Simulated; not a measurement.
# CH4AlBrO: reading failed and doubtful runs

3 inputs were typed for CH4AlBrO. Each is run as it stands; the log then has to tell whether the result can be used.

The runs use an electronic-structure code, Gaussian basis; the settings change from run to run.

### 1 The molecule

The structure was relaxed beforehand with PBE0-D4 in a triple-zeta def2 set.

SMILES `[CH3][Al]([OH])[Br]`, 8 atoms, charge 0, spin multiplicity 1.

Atoms are counted from 1 here; the program's logs count them from 0.

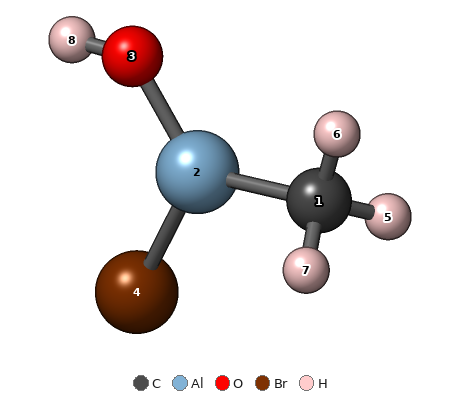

The geometry (carbon dark grey, aluminium light blue, oxygen red, bromine brown, hydrogen pink); atoms are numbered from 1 in the order of the file.

### 2 Try 1

in.yaml

```yaml
crystal:
  periodic: [false, false, false]
  atoms:
    - {symbol: C, position_ang: [0.080822, 2.452332, -0.159522]}
    - {symbol: Al, position_ang: [-0.165709, -1.185246, -0.242816]}
    - {symbol: O, position_ang: [1.002968, -2.961666, 2.137499]}
    - {symbol: Br, position_ang: [-2.024893, -3.216298, -3.522339]}
    - {symbol: H, position_ang: [-1.794568, 3.315730, -0.243477]}
    - {symbol: H, position_ang: [1.023604, 3.100891, 1.557303]}
    - {symbol: H, position_ang: [1.137466, 3.152432, -1.791445]}
    - {symbol: H, position_ang: [0.914735, -4.766081, 2.159542]}
basis:
  gaussian: {orbitals: ANO-RCC-VTZP}
hamiltonian: {xc: {name: BHLYP}, dispersion: d3bj}
output: {forces: true}
```

Run with:

```console
> dft run in.yaml --threads 4 --pin off --events-out ev --progress --plain --max-ram 10444MiB
```

What it wrote, cut to the lines that bear on the results:

```text
Functional definition: BHLYP
  name "BHLYP"
  cite "Becke, J. Chem. Phys. 98, 1372 (1993) doi:10.1063/1.464304"
  cite "Becke, Phys. Rev. A 38, 3098 (1988) doi:10.1103/PhysRevA.38.3098"
  cite "Lee, Yang & Parr, Phys. Rev. B 37, 785 (1988) doi:10.1103/PhysRevB.37.785"
[...]
1699 factors; their error is unknown
[...]
mean field -80655.29074424 eV, -2964.0272647310 hartree, gradient 6.0e-6 eV, S^2 0.000000; 6 other end points of the search recorded, 0 dependent functions left out
[...]
reference -80655.29105235 eV, -2964.0272760540 hartree; 33, 33 occupied and 160, 160 virtual orbitals, 1699 factors
Total energy: -80655.47165012 eV, -2964.0339128998 hartree
Relativity: scalar
Atom 0 at     0.080822     2.452332    -0.159522 Å, force     0.150135     2.999491    -0.033037 eV/Å
Atom 1 at    -0.165709    -1.185246    -0.242816 Å, force     0.266343    -0.624995     0.565445 eV/Å
Atom 2 at     1.002968    -2.961666     2.137499 Å, force    -0.649820    -4.001131    -0.804326 eV/Å
Atom 3 at    -2.024893    -3.216298    -3.522339 Å, force     0.264429     0.319219     0.463282 eV/Å
Atom 4 at    -1.794568     3.315730    -0.243477 Å, force     2.948400    -1.395909     0.142275 eV/Å
Atom 5 at     1.023604     3.100891     1.557303 Å, force    -1.486407    -1.054108    -2.703283 eV/Å
Atom 6 at     1.137466     3.152432    -1.791445 Å, force    -1.656079    -1.139447     2.573074 eV/Å
Atom 7 at     0.914735    -4.766081     2.159542 Å, force     0.163000     4.896880    -0.203429 eV/Å
Dipole moment:     0.259322     1.215417     0.360136 e Å
```

It took 15 s on 4 threads of Arm Neoverse V2, shared host; peak memory 0.89 GiB.

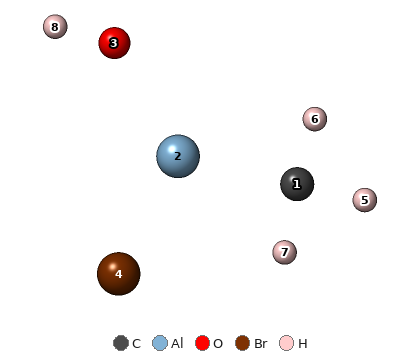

The geometry of this input.

**Diagnosis.** It ended without an error, which proves nothing about the input. The coordinates are in bohr but typed as ångström. The shortest distance is 1.81 Å (O3–H8), against 0.96 Å in the relaxed molecule. Its energy is no property of the relaxed molecule. Fix: take the coordinates from the file in ångström.

### 3 Try 2

in.yaml

```yaml
crystal:
  periodic: [false, false, false]
  atoms:
    - {symbol: C, position_ang: [0.042769, 1.297718, -0.084415]}
    - {symbol: Al, position_ang: [-0.087690, -0.627205, -0.128493]}
    - {symbol: O, position_ang: [0.530748, -1.567245, 1.131115]}
    - {symbol: Br, position_ang: [-1.071527, -1.701991, -1.863941]}
    - {symbol: H, position_ang: [-0.949644, 1.754608, -0.128842]}
    - {symbol: H, position_ang: [0.541668, 1.640920, 0.824089]}
    - {symbol: H, position_ang: [0.601921, 1.668194, -0.947992]}
    - {symbol: H, position_ang: [0.484057, -2.522100, 1.142780]}
basis:
  gaussian: {orbitals: def2-SVPD, point_charges: [{charge: -1.00, position_ang: [5.161, 0.747, -0.882]}]}
total_charge: 3
magnetization: {spin_polarized: true, initial_magnetization: 1}
hamiltonian: {xc: {name: B3LYP}}
scf: {lower_state_search: full}
output: {forces: true}
```

Launched as before.

What it wrote, cut to the lines that bear on the results:

```text
Functional definition: B3LYP
  name "B3LYP"
  cite "Stephens, Devlin, Chabalowski & Frisch, J. Phys. Chem. 98, 11623 (1994) doi:10.1021/j100096a001"
  cite "Becke, Phys. Rev. A 38, 3098 (1988) doi:10.1103/PhysRevA.38.3098"
  cite "Lee, Yang & Parr, Phys. Rev. B 37, 785 (1988) doi:10.1103/PhysRevB.37.785"
  cite "Vosko, Wilk & Nusair, Can. J. Phys. 58, 1200 (1980) doi:10.1139/p80-159"
[...]
1344 factors; integrals over basis functions are off by at most 1.2e-3 eV
[...]
mean field -79743.19231573 eV, -2930.5082657260 hartree, gradient 1.6e-7 eV, S^2 1.728856; 18 other end points of the search recorded, 0 dependent functions left out
[...]
reference -79743.19265650 eV, -2930.5082782490 hartree; 32, 31 occupied and 108, 109 virtual orbitals, 1344 factors
Total energy: -79743.19265650 eV, -2930.5082782490 hartree
Atom 0 at     0.042769     1.297718    -0.084415 Å, force    -0.044718     4.543203    -0.188407 eV/Å
Atom 1 at    -0.087690    -0.627205    -0.128493 Å, force     0.177886     1.684526    -1.440066 eV/Å
Atom 2 at     0.530748    -1.567245     1.131115 Å, force     0.989589    -0.142800     2.100709 eV/Å
Atom 3 at    -1.071527    -1.701991    -1.863941 Å, force    -0.788955    -0.847431    -1.612137 eV/Å
Atom 4 at    -0.949644     1.754608    -0.128842 Å, force    -1.500381    -0.653750    -0.016244 eV/Å
Atom 5 at     0.541668     1.640920     0.824089 Å, force     0.865293    -0.956577     1.488427 eV/Å
Atom 6 at     0.601921     1.668194    -0.947992 Å, force     1.016730    -0.817901    -1.348868 eV/Å
Atom 7 at     0.484057    -2.522100     1.142780 Å, force     0.496237    -2.556885     0.869758 eV/Å
Dipole moment:     0.889607     1.055574     1.299751 e Å
```

Run time: 60 s. Hardware: 4 threads of Arm Neoverse V2, shared host; peak memory 0.72 GiB.

**Diagnosis.** It ended without an error, which proves nothing about the input. The charge is far from anything that the molecule holds. The typed spin has to follow the charge. It asks for charge +3; the species has 0. Its energy belongs to another ion. To mend it, type the charge that the molecule really has, and remove the point charge.

### 4 Try 3

in.yaml

```yaml
crystal:
  periodic: [false, false, false]
  atoms:
    - {symbol: C, position_ang: [0.044908, 1.362604, -0.088636]}
    - {symbol: Al, position_ang: [-0.092074, -0.658565, -0.134917]}
    - {symbol: O, position_ang: [0.557285, -1.645608, 1.187671]}
    - {symbol: Br, position_ang: [-1.125103, -1.787091, -1.957138]}
    - {symbol: H, position_ang: [-0.997126, 1.842339, -0.135284]}
    - {symbol: H, position_ang: [0.568751, 1.722966, 0.865293]}
    - {symbol: H, position_ang: [0.632017, 1.751604, -0.995391]}
    - {symbol: H, position_ang: [0.508259, -2.648205, 1.199919]}
basis:
  gaussian: {orbitals: cc-pVTZ-PP}
hamiltonian: {xc: {name: B97}}
accuracy: high
output: {forces: true}
```

Launched as before.

What it wrote:

```text
Functional definition: B97
  name "B97"
  cite "Becke, J. Chem. Phys. 107, 8554 (1997) doi:10.1063/1.475007"
  parameter cx = 0.1943
  parameter cx0 = 0.8094
  parameter cx1 = 0.5073
  parameter cx2 = 0.7481
  parameter css0 = 0.1737
  parameter css1 = 2.3487
  parameter css2 = -2.4868
  parameter cos0 = 0.9454
  parameter cos1 = 0.7471
  parameter cos2 = -4.5961
  exchange = spin_sum(e_x_unif_s*poly(b97_u_x, cx0, cx1, cx2)) + cx*exact_x
  correlation = spin_sum(e_c_pw_same_spin*poly(b97_u_same, css0, css1, css2))
      + integral(e_c_pw_opposite_spin*poly(b97_u_opposite, cos0, cos1, cos2))
Error: <dir> the basis set cc-pVTZ-PP has no functions for C
```

Wall time 0.1 s (4 threads of Arm Neoverse V2, shared host).

What is wrong: Refused before any calculation. The basis set is misnamed or doesn't suit the job. Its coordinates are also moved off the relaxed structure (shortest distance 1.00 Å, against 0.96 Å), and have to be restored too. Cure: name an orbital basis set that the library holds for every element here.

### 5 How the tries ended

```csv
try,level,ended,cause,time
1,BHLYP/ANO-RCC-VTZP,converged,the coordinates are in bohr but typed as ångström,15 s
2,B3LYP/def2-SVPD,converged,the charge is far from anything that the molecule holds,60 s
3,B97/cc-pVTZ-PP,refused,the basis set is misnamed or doesn't suit the job,0.1 s
```

**Reading.** 2 converged, 1 refused. A refusal costs next to no computing time. The dangerous case is the input that converges on a wrong geometry, charge, spin, basis or grid: often only a look at the input shows it.
